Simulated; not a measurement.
# What a change does: geometry relaxation on Si

System: Si (Fd-3m, 2 atoms in the cell).
Method of the first run: DFT LDA, scalar-relativistic, plane waves, PAW, no spin polarisation.

The structure derives from a Materials Project entry. Text and figures count atoms from 1; the logs count them from 0 in places.

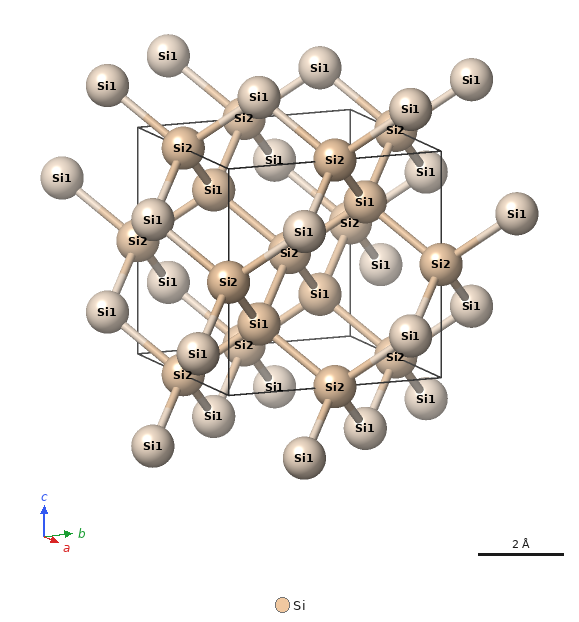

**Figure 1.** The structure as given in the input (ball-and-stick view of the cell 4 times as large as that of the calculation, set on its symmetry axes, seen slightly off an axis; neighbours outside the cell are drawn fainter; atoms are numbered from 1 in the order of the input).

### Input, the first run
```yaml
crystal:
  lattice:
    - [0.0, 2.72185119, 2.72185119]
    - [2.72185119, 0.0, 2.72185119]
    - [2.72185119, 2.72185119, 0.0]
  atoms:
    - { symbol: Si, position: [0.75, 0.75, 0.75] }
    - { symbol: Si, position: [0.5, 0.5, 0.5] }
basis:
  ecutwfc: 420
kpoints:
  mp_grid: { grid: [8, 8, 8] }
hamiltonian:
  xc: lda
scf:
  occupations: { method: gaussian, width: 0.02 }
output:
  forces: true
  stress: true
  eigenvalues: true
relax:
  adjacent_minimum: "off"
  f_tol: 0.005
  max_steps: 80
  cell: { stress_tol: 0.05 }
```

Command:
```bash
dft run input.yaml --threads 4 --pin off --max-ram 8192MiB --backend cpu --events-out ev --progress --plain --runs-dir out
```

Hardware: 4 threads of Intel Xeon @ 2.70GHz, 189 GiB of memory available, shared host.

### Output, shortened to warnings, some set-up lines, iterations and results (the first run)
```
Basis set: ecut = 420 eV, 749 PW (Γ)
Symmetry: 48 space group operations
k-points: 29 of 512
Initial density: superposition of atomic densities (neutral atoms: chi_scale 0, normalization atom), corrected by the library's trained network
[...]
SCF iter   1: F=—  HF=-1217.286885 eV  |F-HF|=—  |Δ(HF+E_count)|=         —  Δρ=4.26e-3  dr2=4.35e-3  ethr=1.77e-3  ⟨swp⟩=6.2  Hψ=2110  notcnv=0
SCF iter   2: F=—  HF=-1217.286363 eV  |F-HF|=—  |Δ(HF+E_count)|=   5.22e-4  Δρ=1.97e-3  dr2=9.21e-4  ethr=5.44e-5  ⟨swp⟩=2.1  Hψ=539  notcnv=0
SCF iter   3: F=—  HF=-1217.286197 eV  |F-HF|=—  |Δ(HF+E_count)|=   1.66e-4  Δρ=8.31e-5  dr2=2.71e-6  ethr=1.15e-5  ⟨swp⟩=1.2  Hψ=244  notcnv=0
SCF iter   4: F=—  HF=-1217.286199 eV  |F-HF|=—  |Δ(HF+E_count)|=   1.63e-6  Δρ=2.88e-5  dr2=3.78e-7  ethr=3.39e-8  ⟨swp⟩=2.1  Hψ=348  notcnv=0
SCF iter   5: F=-1217.286199 eV  HF=-1217.286199 eV  |F-HF|=8.45e-9  |Δ(HF+E_count)|=   1.39e-7  Δρ=8.08e-6  dr2=1.96e-8  ethr=4.72e-9  ⟨swp⟩=2.0  Hψ=348  notcnv=0
[... 15 lines ...]
SCF iter   2: F=—  HF=-1217.292355 eV  |F-HF|=—  |Δ(HF+E_count)|=   1.01e-7  Δρ=1.32e-5  dr2=2.16e-8  ethr=1.14e-9  ⟨swp⟩=1.2  Hψ=238  notcnv=0
SCF iter   3: F=—  HF=-1217.292355 eV  |F-HF|=—  |Δ(HF+E_count)|=   1.36e-8  Δρ=3.85e-7  dr2=2.29e-11  ethr=2.69e-10  ⟨swp⟩=1.0  Hψ=234  notcnv=0
SCF iter   4: F=-1217.292355 eV  HF=-1217.292355 eV  |F-HF|=2.27e-13  |Δ(HF+E_count)|=  3.43e-11  Δρ=7.77e-8  dr2=7.25e-13  ethr=1.00e-12  ⟨swp⟩=6.3  Hψ=1026  notcnv=0
SCF 4 converged in 4 iterations: F = -1217.292355 eV  dr2 = 7.25e-13
relax step   4: F+E_penalty+E_count = -1217.29235526 eV  Δ(F+E_penalty+E_count) = +2.374e-4 eV  max|allowed force component| = 9.714e-17 eV/Å  Δτ_max = 0.0000 Å  P = +0.012 …
basis re-selected at this cell: Δ(F+E_penalty+E_count) = +2.374e-4 eV, ΔP = -0.008 GPa vs the last step (what re-selecting the basis moved, of the pressure what is left beyond the Pulay correction that the steps carried, after the strain that the cell walked since its last selection, with what the …
SCF converged after 4 iterations
Free energy (F): -1217.292355 eV
Harris-Foulkes:  -1217.292355 eV  (|F-HF|=2.27e-13)
Internal energy: -1217.292355 eV  (E = F + TS)
E sigma→0 (E₀):  -1217.292355 eV
Fermi energy:    6.465677 eV
--- Per-component energies (eV) ---
  E_band       = 8.809583
  E_kinetic    = 81.489061
  E_local      = -55.931839  (includes V_loc(G=0)·N_el)
  E_nonlocal   = 54.261932
  E_hartree    = 14.698963
  E_xc         = -109.860479
  E_vxc        = -94.576196  (∫ρ·V_xc dr)
  E_paw        = -972.370245  (= ΣΔE_a)
  E_vpaw       = -5.831314  (= ΣTr[D̂ρ^β])
  E_aug_tail   = 0.000011  (compensation charges beyond the density's cutoff)
  E_ewald      = -229.748421
  E_core_change = 0.168661  (= ΣΔE_core)
  E_smearing   = -0.000000  (= −TS)
  E_closure    = 0.000000  (closes the sum)
  Σ components = -1217.292355   (vs F -1217.292355, Δ=0.00e0)
--- Forces (eV/Å), atoms counted from 1 ---
  atom   1  Si     0.00000000     0.00000000     0.00000000
  atom   2  Si    -0.00000000    -0.00000000    -0.00000000
  max |Σ_I F_I| component: 4.63e-17 eV/Å
--- Stress (GPa, compression-positive) ---
        0.011641       0.000000       0.000000
        0.000000       0.011641       0.000000
        0.000000      -0.000000       0.011641
  P = ⅓ Tr σ = 0.0116 GPa (0.116 kbar)
--- Relaxed structure (3 steps of the walk, 3 accepted, 1 SCFs on fresh bases) ---
  F+E_penalty+E_count = -1217.29235526 eV   max|allowed force component| = 9.714e-17 eV/Å   (the final SCF, on the basis selected at the relaxed cell)
  cell:  # Å, volume = 39.4085 Å³
    - [9.012439283184075e-34, 2.7009711438533186, 2.7009711438533186]
    - [2.7009711438533186, 1.630519050526589e-33, 2.7009711438533186]
    - [2.7009711438533186, 2.7009711438533186, 1.764272566390098e-33]
  atoms:
    - { symbol: Si, position: [0.7500000000000001, 0.7500000000000001, 0.7500000000000001] }
    - { symbol: Si, position: [0.5, 0.5, 0.5] }
```

The input of the second run differs as follows (lines with − go, lines with + come):
```diff
+  pseudopotentials: { kind: paw_fr }
+magnetization:
+  noncollinear: true
+  spin_orbit: true
```

Predict how the results change.

Spin–orbit coupling is switched on. The total energies belong to different models, so their difference says nothing on which is more stable or more accurate. The SCF takes 18 iterations over all geometry steps against 17. The two runs start from different initial densities, which also moves the count.

### Output, shortened to warnings, some set-up lines, iterations and results (the second run)
```
Basis set: ecut = 420 eV, 749 PW (Γ)
Symmetry: 48 space group operations + 48 with time reversal
k-points: 29 of 512
Initial density: superposition of atomic densities (chi_scale 0.1, normalization cell)
[...]
SCF iter   1: F=—  HF=-1217.545184 eV  |F-HF|=—  |Δ(HF+E_count)|=         —  Δρ=4.56e-2  dr2=8.02e-1  dr2_m=0.00e0 (ungated)  ethr=3.10e-3  |M|=0.00e0 ∫|m|=0.00e0 μB  …
SCF iter   2: F=—  HF=-1217.384404 eV  |F-HF|=—  |Δ(HF+E_count)|=   1.61e-1  Δρ=2.97e-2  dr2=3.15e-1  dr2_m=0.00e0 (ungated)  ethr=3.10e-3  |M|=0.00e0 ∫|m|=0.00e0 μB  …
SCF iter   3: F=—  HF=-1217.290306 eV  |F-HF|=—  |Δ(HF+E_count)|=   9.41e-2  Δρ=2.26e-3  dr2=1.56e-3  dr2_m=0.00e0 (ungated)  ethr=3.10e-3  |M|=0.00e0 ∫|m|=0.00e0 μB  …
SCF iter   4: F=—  HF=-1217.289991 eV  |F-HF|=—  |Δ(HF+E_count)|=   3.15e-4  Δρ=2.50e-4  dr2=1.89e-5  dr2_m=0.00e0 (ungated)  ethr=1.95e-5  |M|=0.00e0 ∫|m|=0.00e0 μB  …
SCF iter   5: F=—  HF=-1217.289985 eV  |F-HF|=—  |Δ(HF+E_count)|=   5.20e-6  Δρ=1.90e-5  dr2=5.79e-8  dr2_m=0.00e0 (ungated)  ethr=1.25e-9  |M|=0.00e0 ∫|m|=0.00e0 μB  …
[... 16 lines ...]
SCF iter   2: F=—  HF=-1217.296144 eV  |F-HF|=—  |Δ(HF+E_count)|=   1.09e-6  Δρ=2.08e-5  dr2=6.78e-8  dr2_m=0.00e0 (ungated)  ethr=1.75e-9  |M|=0.00e0 ∫|m|=0.00e0 μB  …
SCF iter   3: F=—  HF=-1217.296144 eV  |F-HF|=—  |Δ(HF+E_count)|=   1.98e-8  Δρ=5.45e-7  dr2=5.75e-11  dr2_m=0.00e0 (ungated)  ethr=8.48e-10  |M|=0.00e0 ∫|m|=0.00e0 μB  …
SCF iter   4: F=-1217.296144 eV  HF=-1217.296144 eV  |F-HF|=6.82e-13  |Δ(HF+E_count)|=  8.32e-11  Δρ=2.09e-7  dr2=6.68e-12  dr2_m=0.00e0 (ungated)  ethr=1.00e-12  |M|=0.00e0 …
SCF 4 converged in 4 iterations: F = -1217.296144 eV  dr2 = 6.68e-12
relax step   4: F+E_penalty+E_count = -1217.29614417 eV  Δ(F+E_penalty+E_count) = +2.373e-4 eV  max|allowed force component| = 1.388e-16 eV/Å  Δτ_max = 0.0000 Å  P = +0.012 …
basis re-selected at this cell: Δ(F+E_penalty+E_count) = +2.373e-4 eV, ΔP = -0.008 GPa vs the last step (what re-selecting the basis moved, of the pressure what is left beyond the Pulay correction that the steps carried, after the strain that the cell walked since its last selection, with what the …
SCF converged after 4 iterations
Magnetization: |M| = 0.0000 μB,  M = (+0.0000, +0.0000, +0.0000) μB
Absolute magnetization: 0.0000 μB (∫|m|)
  site 0: m = (+0.0000, +0.0000, +0.0000) μB, |m| = 0.0000 μB  (R = 0.96 Å)
  site 1: m = (+0.0000, +0.0000, +0.0000) μB, |m| = 0.0000 μB  (R = 0.96 Å)
Free energy (F): -1217.296144 eV
Harris-Foulkes:  -1217.296144 eV  (|F-HF|=6.82e-13)
Internal energy: -1217.296144 eV  (E = F + TS)
E sigma→0 (E₀):  -1217.296144 eV
Fermi energy:    6.473903 eV
--- Per-component energies (eV) ---
  E_band       = 8.809764
  E_kinetic    = 81.489460
  E_local      = -55.932450  (includes V_loc(G=0)·N_el)
  E_nonlocal   = 54.268331
  E_hartree    = 14.698970
  E_xc         = -109.855965
  E_vxc        = -94.575799  (∫ρ·V_xc dr)
  E_paw        = -972.384658  (= ΣΔE_a)
  E_vpaw       = -5.837736  (= ΣTr[D̂ρ^β])
  E_aug_tail   = 0.000011  (compensation charges beyond the density's cutoff)
  E_ewald      = -229.748639
  E_core_change = 0.168795  (= ΣΔE_core)
  E_smearing   = -0.000000  (= −TS)
  E_closure    = 0.000000  (closes the sum)
  Σ components = -1217.296144   (vs F -1217.296144, Δ=0.00e0)
--- Forces (eV/Å), atoms counted from 1 ---
  atom   1  Si     0.00000000     0.00000000     0.00000000
  atom   2  Si    -0.00000000    -0.00000000    -0.00000000
  max |Σ_I F_I| component: 9.25e-18 eV/Å
--- Stress (GPa, compression-positive) ---
        0.011524       0.000000      -0.000000
        0.000000       0.011524      -0.000000
       -0.000000      -0.000000       0.011524
  P = ⅓ Tr σ = 0.0115 GPa (0.115 kbar)
--- Relaxed structure (3 steps of the walk, 3 accepted, 1 SCFs on fresh bases) ---
  F+E_penalty+E_count = -1217.29614417 eV   max|allowed force component| = 1.388e-16 eV/Å   (the final SCF, on the basis selected at the relaxed cell)
  cell:  # Å, volume = 39.4084 Å³
    - [5.923369988241124e-34, 2.700968583822188, 2.700968583822188]
    - [2.700968583822188, 1.528611609868677e-33, 2.700968583822188]
    - [2.700968583822188, 2.700968583822188, 1.4330733842518848e-33]
  atoms:
[...]
```

### The two runs side by side

| quantity | the first run | the second run |
| --- | --- | --- |
| outcome | converged | converged |
| free energy per atom (eV) | −608.6462 | −608.6481 |
| gap on the mesh (eV) | 0.49 | 0.47 |
| pressure (GPa) | 0.01 | 0.01 |
| largest force (eV/Å) | 0.000 | 0.000 |
| SCF iterations | 17 | 18 |
| irreducible k-points | 29 | 29 |
| net moment of the cell (μB) | – | 0.00 |
| absolute moment of the cell (μB) | – | 0.00 |
| wall time (shared host) | 1.5 s | 4.6 s |
